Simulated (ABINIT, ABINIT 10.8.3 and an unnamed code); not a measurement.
## Do two plane-wave codes agree on CdS (Greenockite)?

Wanted: a cross-check of GW on CdS (Greenockite) between programs and kinds of potentials.

Calculated with ABINIT 10.8.3 and the unnamed code; PBE and many-body steps on it, plane waves.

The database entry behind the starting cell differs from later determinations by our own check (about 0.35 % long), so it need not match the best structure at ambient conditions.

### Step 1. The structure

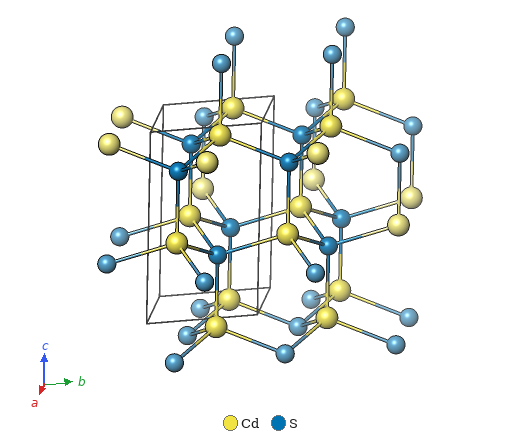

The starting structure, seen slightly off an axis (cadmium yellow, sulfur blue). 2×2×1 cells are drawn. Some periodic images of atoms are drawn too.

The cell and positions come from the Crystallography Open Database and are kept as given unless a step says otherwise.

### Step 2. Empty states on the mesh, 3×3×2 mesh, 475 bands

This step: ABINIT 10.8.3; DFT, PBE, plane waves, norm-conserving pseudopotentials.

The sums over transitions need many empty states on a uniform mesh; this step solves for them.

run.abi

```
acell 3*1.0 Angstrom
rprim 
  4.149999999997 0.000000000001 0.000000000000
  -2.074999999999 3.594005425702 0.000000000000
  0.000000000000 0.000000000000 6.737000000000
ntypat 2
znucl 48 16
natom 4
typat 1 1 2 2
xred 
  0.333333333333 0.666666666667 0.000000000000
  0.666666666667 0.333333333333 0.500000000000
  0.333333333333 0.666666666667 0.375000000000
  0.666666666667 0.333333333333 0.875000000000
pp_dirpath "pseudos"
pseudos "Cd.upf, S.upf"
ecut 47
ngkpt 3 3 2
nshiftk 1
shiftk 0 0 0
kptopt 1
chksymbreak 0
iscf -2
irdden 1
istwfk *1
nband 475
nbdbuf 42
tolwfr 1e-09
nstep 60
prtvol 0
indata_prefix "in"
outdata_prefix "out"
tmpdata_prefix "tmp"
```

The run is started by

```console
> OMP_NUM_THREADS=1 mpirun -n 4 abinit run.abi > log
```

Numbers of over 12 decimals in the logs are rounded to 6 here.

The program printed:

```text
.Version 10.8.3 of ABINIT. v10.8.2 released Aug 2026.

 Symmetries : space group P6_3 m c (#186); Bravais hP (primitive hexag.)
[... echo of the input left out ...]
== DATASET  1 ==================================================================
-   mpi_nproc: 4, omp_nthreads: 1 (-1 if OMP is not activated)

--- !DatasetInfo
iteration_state: {dtset: 1, }
dimensions: {natom: 4, nkpt: 6, mband: 475, nsppol: 1, nspinor: 1, nspden: 1, mpw: 10458, }
cutoff_energies: {ecut:  47.0, pawecutdg:  -1.0, }
[...]
5.52785    5.53473    5.53647    5.53656    5.53992    5.54979    5.54984    5.55011
   5.55674    5.57868    5.57896    5.59237    5.60966    5.61147    5.61666    5.62273
   5.63093    5.63437    5.63856
 prteigrs : prtvol=0 or 1, do not print more k-points.

== END DATASET(S) ==============================================================
================================================================================

 -outvars: echo values of variables after computation  --------
            nband         475
             nkpt           6
          spgroup         186
 [... the other variables as echoed above ...]

 Calculation completed.
```

Numbers from this step:

* gap: 1.175 eV
* k of the valence top: 0, 0, 0
* k of the conduction bottom: 0, 0, 0
* least direct gap: 1.175 eV
* k points computed: 6
* lowest point of the top converged band, above the valence top: 138.5805 eV

On this mesh the gap is 1.175 eV.

The density comes from a self-consistent run that is not shown.

### Step 3. Screening, 3×3×2 mesh, 192 bands, screening to 141.5 eV

The RPA dielectric matrix is built and inverted for each q.

This step: RPA screening on PBE, plane waves, norm-conserving pseudopotentials.

Edit run.abi of step 2 so:

```diff
@@ -22,10 +22,11 @@
 chksymbreak 0
-iscf -2
-irdden 1
 istwfk *1
-nband 475
-nbdbuf 42
-tolwfr 1e-09
-nstep 60
-prtvol 0
+occopt 1
+irdwfk 1
+optdriver 3
+nband 192
+ecuteps 5.2
+inclvkb 2
+awtr 1
+symchi 1
 indata_prefix "in"
```

The program printed:

```text
.Version 10.8.3 of ABINIT. v10.8.2 released Aug 2026.

 Symmetries : space group P6_3 m c (#186); Bravais hP (primitive hexag.)
[... echo of the input left out ...]
== DATASET  1 ==================================================================
-   mpi_nproc: 4, omp_nthreads: 1 (-1 if OMP is not activated)

--- !DatasetInfo
iteration_state: {dtset: 1, }
dimensions: {natom: 4, nkpt: 6, mband: 192, nsppol: 1, nspinor: 1, nspden: 1, mpw: 10458, }
cutoff_energies: {ecut:  47.0, pawecutdg:  -1.0, }
electrons: {nelect:   5.20000000E+01, charge:   0.00000000E+00, occopt:   1.00000000E+00, tsmear:   1.00000000E-02, }

 SCREENING: Calculation of the susceptibility and dielectric matrices

 Based on a program developped by R.W. Godby, V. Olevano, G. Onida, and L. Reining.
 Incorporated in ABINIT by V. Olevano, G.-M. Rignanese, and M. Torrent.
.Using double precision arithmetic ; gwpc =  8

[... cell and pseudopotentials left out ...]
--------------------------------------------------------------------------------

 ==== K-mesh for the wavefunctions ====
 Number of points in the irreducible wedge :     6
[... list of points left out ...]
 Together with 12 symmetry operations and time-reversal symmetry
 yields    18 points in the full Brillouin Zone.

 ==== Q-mesh for the screening function ====
 Number of points in the irreducible wedge :     6
[... list of points left out ...]
 Together with 12 symmetry operations and time-reversal symmetry
 yields    18 points in the full Brillouin Zone.

 setmesh: FFT mesh size selected  =    27x   27x   54
          total number of points  =        39366

 vcoul_init : cutoff-mode = AUXILIARY_FUNCTION
 q-points for optical limit:   1
     1)      0.000010    0.000020    0.000030

- screening: taking advantage of time-reversal symmetry
- Maximum band index for partially occupied states nbvw = 26
- Remaining bands to be divided among processors   nbcw = 166
- Number of bands treated by each node ~41

 Number of electrons calculated from density =   52.0000; Expected =   52.0000
 average of density, n =  0.076686
 r_s =    1.4602
 omega_plasma =   26.7124 [eV]

 calculating chi0 at frequencies [eV] :
  1    0.000000E+00    0.000000E+00
  2    0.000000E+00    2.671236E+01

--------------------------------------------------------------------------------
  q-point number  1        q = ( 0.000000, 0.000000, 0.000000) [r.l.u.]
--------------------------------------------------------------------------------
[... chi0 elements left out ...]
 For q-point:  0.000010 0.000020 0.000030
  dielectric constant =  13.9192
  dielectric constant without local fields =  14.7289

  Average fulfillment of the sum rule on Im[epsilon] for q-point    1 :     64.80  [%]
[... wings left out ...]
  q-point number  2        q = ( 0.333333, 0.000000, 0.000000) [r.l.u.]
--------------------------------------------------------------------------------
[... chi0 elements left out ...]
  Average fulfillment of the sum rule on Im[epsilon] for q-point    2 :     69.22  [%]

 [... 4 further q-points ...]
```

This step gave:

```
ε∞ with local fields, on this mesh, along the program's q direction : 13.92
the same without local fields                                       : 14.73
plasma frequency                                                    : 26.71 eV
plane waves in the screening matrix                                 : 379
```

Local fields lower ε∞ by 5 %. On a Γ-centred mesh this coarse the value itself is usually too large, while a short band sum pulls it down.

### Step 4. ABINIT, norm-conserving, Godby-Needs plasmon pole

The self-energy is evaluated for the states that the input lists, and the levels follow from it, in one-shot runs by the linearised quasiparticle equation.

This step: G0W0 on PBE, plane waves, norm-conserving pseudopotentials.

Edit run.abi of step 3 so:

```diff
@@ -25,8 +25,15 @@
 irdwfk 1
-optdriver 3
+optdriver 4
 nband 192
+gwcalctyp 0
+ecutsigx 47
+symsigma 1
+nkptgw 1
+kptgw 
+  0.0000000000 0.0000000000 0.0000000000
+bdgw 
+  25 28
 ecuteps 5.2
-inclvkb 2
-awtr 1
-symchi 1
+irdscr 1
+ppmodel 1
 indata_prefix "in"
```

The program printed:

```text
.Version 10.8.3 of ABINIT. v10.8.2 released Aug 2026.

 Symmetries : space group P6_3 m c (#186); Bravais hP (primitive hexag.)
[... echo of the input left out ...]
== DATASET  1 ==================================================================
-   mpi_nproc: 4, omp_nthreads: 1 (-1 if OMP is not activated)

--- !DatasetInfo
iteration_state: {dtset: 1, }
dimensions: {natom: 4, nkpt: 6, mband: 192, nsppol: 1, nspinor: 1, nspden: 1, mpw: 10458, }
cutoff_energies: {ecut:  47.0, pawecutdg:  -1.0, }
electrons: {nelect:   5.20000000E+01, charge:   0.00000000E+00, occopt:   1.00000000E+00, tsmear:   1.00000000E-02, }

 SIGMA: Calculation of the GW corrections

 Based on a program developped by R.W. Godby, V. Olevano, G. Onida, and L. Reining.
 Incorporated in ABINIT by V. Olevano, G.-M. Rignanese, and M. Torrent.
.Using double precision arithmetic ; gwpc =  8

[... cell and pseudopotentials left out ...]
--------------------------------------------------------------------------------

 ==== K-mesh for the wavefunctions ====
 Number of points in the irreducible wedge :     6
[... list of points left out ...]
 Together with 12 symmetry operations and time-reversal symmetry
 yields    18 points in the full Brillouin Zone.

 ==== Q-mesh for screening function ====
 Number of points in the irreducible wedge :     6
[... list of points left out ...]
 Together with 12 symmetry operations and time-reversal symmetry
 yields    18 points in the full Brillouin Zone.

 vcoul_init : cutoff-mode = AUXILIARY_FUNCTION
 q-points for optical limit:   1
     1)      0.000010    0.000020    0.000030
 setmesh: FFT mesh size selected  =    45x   45x   80
          total number of points  =       162000

 Number of electrons calculated from density =   52.0000; Expected =   52.0000
 average of density, n =  0.076686
 r_s =    1.4602
 omega_plasma =   26.7124 [eV]

 === KS Band Gaps ===
  >>>> For spin  1
   Minimum direct gap =   1.1750 [eV], located at k-point      :   0.0000  0.0000  0.0000
   Fundamental gap    =   1.1750 [eV], Top of valence bands at :   0.0000  0.0000  0.0000
                                       Bottom of conduction at :   0.0000  0.0000  0.0000
 SIGMA fundamental parameters:
 PLASMON POLE MODEL  1
 number of plane-waves for SigmaX                10383
 number of plane-waves for SigmaC and W            379
 number of plane-waves for wavefunctions         10383
 number of bands                                   192
 number of independent spin polarizations            1
 number of spinorial components                      1
 number of k-points in IBZ                           6
 number of q-points in IBZ                           6
 number of symmetry operations                      12
 number of k-points in BZ                           18
 number of q-points in BZ                           18
 number of frequencies for dSigma/dE                 9
 frequency step for dSigma/dE [eV]                0.25
 number of omega for Sigma on real axis              0
 max omega for Sigma on real axis  [eV]           0.00
 zcut for avoiding poles [eV]                     0.10

 EPSILON^-1 parameters (SCR file):
 dimension of the eps^-1 matrix on file            379
 dimension of the eps^-1 matrix used               379
 number of plane-waves for wavefunctions         10383
 number of bands                                   192
 number of q-points in IBZ                           6
 number of frequencies                               2
 number of real frequencies                          1
 number of imag frequencies                          1

 matrix elements of self-energy operator (all in [eV])

 Perturbative Calculation

--- !SelfEnergy_ee
iteration_state: {dtset: 1, }
kpoint     : [   0.000,    0.000,    0.000, ]
spin       : 1
KS_gap     :    1.175
QP_gap     :    2.018
Delta_QP_KS:    0.843
data: !SigmaeeData |
     Band     E0 <VxcDFT>   SigX SigC(E0)      Z dSigC/dE  Sig(E)    E-E0       E
       25   4.259 -15.271 -18.229   2.263   0.779  -0.284 -15.812  -0.541   3.718
       26   4.259 -15.271 -18.229   2.263   0.779  -0.284 -15.812  -0.541   3.718
       27   5.434 -10.670  -6.577  -3.721   0.812  -0.231 -10.368   0.302   5.736
       28   7.023 -11.014  -6.546  -3.956   0.814  -0.229 -10.598   0.416   7.439

== END DATASET(S) ==============================================================
================================================================================

 -outvars: echo values of variables after computation  --------
           etotal      0.0000000000E+00
            nband         192
             nkpt           6
          spgroup         186
 [... the other variables as echoed above ...]

 Calculation completed.
```

This step gave:

```yaml
g0w0_gap_on_the_points_computed: 2.018 eV
starting_gap_on_the_mesh: 1.175 eV
k_of_the_valence_top: 0, 0, 0
k_of_the_conduction_bottom: 0, 0, 0
z_at_the_valence_top: 0.779
z_at_the_conduction_bottom: 0.812
least_direct_g0w0_gap_on_the_computed_points: 2.018 eV
```

The gap on the mesh goes from 1.18 eV to 2.02 eV, a correction of +0.84 eV.

### Step 5. The unnamed code, norm-conserving, Godby-Needs plasmon pole

This step: unnamed code; G0W0 on PBE, plane waves, norm-conserving pseudopotentials.

Now the one-shot GW correction: screening in the RPA, then the self-energy of the levels asked for.

input.yaml

```yaml
crystal:
  lattice:
    - [4.15, 0.0, 0.0]
    - [-2.075, 3.5940054257, 0.0]
    - [0.0, 0.0, 6.737]
  atoms:
    - { symbol: Cd, position: [0.3333333333, 0.6666666667, 0.0] }
    - { symbol: Cd, position: [0.6666666667, 0.3333333333, 0.5] }
    - { symbol: S, position: [0.3333333333, 0.6666666667, 0.375] }
    - { symbol: S, position: [0.6666666667, 0.3333333333, 0.875] }
kpoints:
  mp_grid: { grid: [3, 3, 2] }
hamiltonian:
  xc: pbe
  pseudopotentials: { kind: nc, accuracy: standard }
scf:
  occupations: { method: fixed }
gw:
  n_empty_bands: 166
  ecut_chi: 141.5
  qp_bands: [v2, c2]
  qp_kpoints: [[0.0, 0.0, 0.0]]
  screening: { model: godby_needs }
  pair_densities: pseudo
  plasmon_pole_fit_frequency: 26.7124
basis:
  ecutwfc: 1278.94
```

The run is started by

```console
> dft run input.yaml --threads 4 --pin off --max-ram 14745MiB --backend cpu --events-out ev --progress --plain --runs-dir out
```

The program printed:

```text
Warning: basis.ecutwfc = 1278.94 eV is below the records' recommended 1387.780699 eV, and the density's cutoff is lower with it unless basis.ecutrho_ratio is high enough to keep the records' density cutoff: compare with a run at a higher cutoff
Engine: dft, aarch64-unknown-linux-gnu
Pseudopotentials: kind: nc
Pseudopotential: Cd, nc, valence charge 20, recommended cutoff 1387.780699 eV (normal), Cd.nc.paw (PseudoDojo's, or run here from an input of PseudoDojo's; its table is named by hamiltonian.pseudopotentials.accuracy)
Pseudopotential: S, nc, valence charge 6, recommended cutoff 770 eV (normal), S.nc.paw (PseudoDojo's, or run here from an input of PseudoDojo's; its table is named by hamiltonian.pseudopotentials.accuracy)
Functional definition: PBE
  parameter kappa = 0.804
  parameter beta = 0.066725
  exchange = pbe_x(kappa = kappa, mu = beta*pi^2/3)
  correlation = pbe_c(beta = beta)
Crystal: 4 atoms, lattice volume = 100.483 Å³
Basis set: ecut = 1278.94 eV, 10383 PW (Γ)
Bands: 32, of which v1, the nominal top of the filled ones, is band 26 counted from 1 (25 counted from 0)
Symmetry: 12 space group operations
Space group: P63mc (ITA 186), of the structure as read, at distance tolerance 4.6e-5 Å
k-points: 6 of 18
Non-local potential: Cd, projectors of the file, l = 0: 2, l = 1: 2, l = 2: 2
Non-local potential: S, projectors of the file, l = 0: 2, l = 1: 2, l = 2: 2
Initial density: superposition of atomic densities (chi_scale 0.1, normalization cell, long waves kept (reshape's long-wave potential 0.00 eV rms))
Initial wavefunctions: pseudopotential atomic-orbital guess
Functional: x = pbe(κ = 0.804, μ = 0.219515), c = pbe(β = 0.066725)
SCF iter   1: F=—  HF=-10143.642700 eV  |F-HF|=—  |Δ(HF+E_count)|=         —  Δρ=3.45e-2  dr2=9.12e-1  ethr=3.10e-3  ⟨swp⟩=6.0  Hψ=774  notcnv=0  defer=21
preconditioner: auto → Resta (q_TF=auto, 2.445 Å⁻¹)  ε∞=4.5  [insulator: Δε(μ)=1.399 eV  Ē_g=11.903 eV  n_scr=22 (ndim 8)  ℏωp=22.2 eV  f_vac=0.075  ε∞_Penn≈4.5]
SCF iter   2: F=—  HF=-10143.440962 eV  |F-HF|=—  |Δ(HF+E_count)|=   2.02e-1  Δρ=1.46e-2  dr2=1.89e-1  ethr=1.75e-3  ⟨swp⟩=3.0  Hψ=377  notcnv=0  defer=23
SCF iter   3: F=—  HF=-10143.421582 eV  |F-HF|=—  |Δ(HF+E_count)|=   1.94e-2  Δρ=4.46e-3  dr2=1.99e-2  ethr=3.63e-4  ⟨swp⟩=2.2  Hψ=226  notcnv=0  defer=23
SCF iter   4: F=—  HF=-10143.426390 eV  |F-HF|=—  |Δ(HF+E_count)|=   4.81e-3  Δρ=1.14e-3  dr2=1.42e-3  ethr=3.83e-5  ⟨swp⟩=2.2  Hψ=336  notcnv=0  defer=23
SCF iter   5: F=—  HF=-10143.427953 eV  |F-HF|=—  |Δ(HF+E_count)|=   1.56e-3  Δρ=4.00e-4  dr2=1.91e-4  ethr=2.73e-6  ⟨swp⟩=2.2  Hψ=343  notcnv=0  defer=23
SCF iter   6: F=—  HF=-10143.428414 eV  |F-HF|=—  |Δ(HF+E_count)|=   4.61e-4  Δρ=8.58e-5  dr2=4.38e-6  ethr=3.68e-7  ⟨swp⟩=2.2  Hψ=300  notcnv=0  defer=23
SCF iter   7: F=—  HF=-10143.428431 eV  |F-HF|=—  |Δ(HF+E_count)|=   1.72e-5  Δρ=2.58e-5  dr2=2.78e-7  ethr=8.42e-9  ⟨swp⟩=2.0  Hψ=350  notcnv=0  defer=19
SCF iter   8: F=-10143.428432 eV  HF=-10143.428432 eV  |F-HF|=6.14e-8  |Δ(HF+E_count)|=   5.44e-7  Δρ=4.38e-6  dr2=2.70e-8  ethr=1.92e-10  ⟨swp⟩=12.8  Hψ=1036  notcnv=0
SCF 1 converged in 8 iterations: F = -10143.428432 eV  dr2 = 2.70e-8
NSCF: frozen V_eff on 6 k-points
G₀W₀ screening: q 1/6
[... further progress lines ...]
NSCF: frozen V_eff on 1 k-points
NSCF: frozen V_eff on 1 k-points
SCF converged after 8 iterations
Free energy (F): -10143.428432 eV
Harris-Foulkes:  -10143.428432 eV  (|F-HF|=6.14e-8)
Internal energy: -10143.428432 eV  (E = F + TS)
E sigma→0 (E₀):  -10143.428432 eV
Fermi energy:    6.843366 eV
--- Per-component energies (eV) ---
  E_band       = -1017.210410
  E_kinetic    = 3559.547346
  E_local      = -10709.931683  (includes V_loc(G=0)·N_el)
  E_nonlocal   = 312.299555
  E_hartree    = 3567.680746
  E_xc         = -1490.632170
  E_vxc        = -1314.491457  (∫ρ·V_xc dr)
  E_ewald      = -5382.392226
  E_smearing   = -0.000000  (= −TS)
  E_closure    = -0.000000  (closes the sum)
  Σ components = -10143.428432   (vs F -10143.428432, Δ=0.00e0)
--- Band table (eV; the first three rows and the last of 6) ---
  k-point 0: bands = [... 22 lower, 6.0859, 6.7942, 6.8434, 6.8434, 8.0182, 9.6066, 13.2792, 13.2792, ... 2 higher]
  k-point 1: bands = [... 22 lower, 6.4511, 6.4511, 6.4511, 6.4511, 9.6636, 9.6636, 13.0010, 13.0010, ... 2 higher]
  k-point 2: bands = [... 22 lower, 4.3358, 5.2378, 6.0211, 6.2954, 10.2446, 10.8202, 12.1895, 13.0288, ... 2 higher]
  k-point 5: bands = [... 22 lower, 4.4614, 4.4614, 5.7349, 5.7349, 11.2068, 11.2068, 12.9223, 12.9223, ... 2 higher]
--- G₀W₀: ω_p = 26.7124 eV, 18 q-points, 166 empty bands' worth ---
  eigenvalues of the whole cell's RPA ε∞ on this k-mesh (on a slab, of 1 + 4πα/V) = 11.9157, 13.5722, 13.5722; static W/v taken at q = 0 is 0.076301
  GN-PPA: 586670/2666411 pairs with Re ω̃² < 0 across q-mesh
  bands read: the sum over 192 bands ends inside a degenerate multiplet in 2 slots, whose members it reads at an even weight; the widest, k=1: bands 191 to 194 (counted from 1) at 2/4 each
    ik  band        ε_KS         Σx   Σc(E_QP)       V_xc       Z   E_QP_lin       E_QP  E_QP is
     0    25      6.8434   -18.5477     2.6277   -15.2694  0.7744     6.1899     6.1928  root
     0    26      6.8434   -18.5477     2.6277   -15.2694  0.7744     6.1899     6.1928  root
     0    27      8.0182    -6.5789    -3.9223   -10.6710  0.8075     8.1882     8.1879  root
     0    28      9.6066    -6.5466    -4.1492   -11.0139  0.8074     9.9254     9.9247  root
```

Wall time 35 s (4 threads); peak memory 2 GiB.

This step gave:

```
G0W0 gap on the points computed : 1.995 eV
starting gap on the mesh        : 1.175 eV
Z at the valence top            : 0.7744
Z at the conduction bottom      : 0.8075
k of the valence top            : 0, 0, 0
k of the conduction bottom      : 0, 0, 0
gap by the linearised equation  : 1.998 eV
```

Against G0W0 in ABINIT (3×3×2 mesh, 192 bands, screening to 141.5 eV, Godby-Needs plasmon pole), the gap moves by −0.023 eV.

(Continued in part 2 of 2.)

[Paths, hosts, dates, memory and timing lines, banners, echoed tables and standing remarks are left out of the program output.]

[Logs are printed without paths, hosts, clocks, repeated set-up lines and the standing remarks that a program may print on its own settings, such as how far it seeks lower states.]

[Runs of the session that timed out or met a known fault of the program may be left out.]

[Hosts, paths, dates, database ids (printed as entryN), source tags and the programs' standing remarks are cut or masked in the printed files.]

[G0W0 gaps are taken among the corrected bands and points alone; a level outside them can change the order at an edge.]

[Where the unnamed code stands beside ABINIT at settings called matched, ABINIT's density can come from a denser mesh and the files from another edition; pairs whose starting gaps differed by over 0.03 eV were left out, so agreement reads better than it is.]
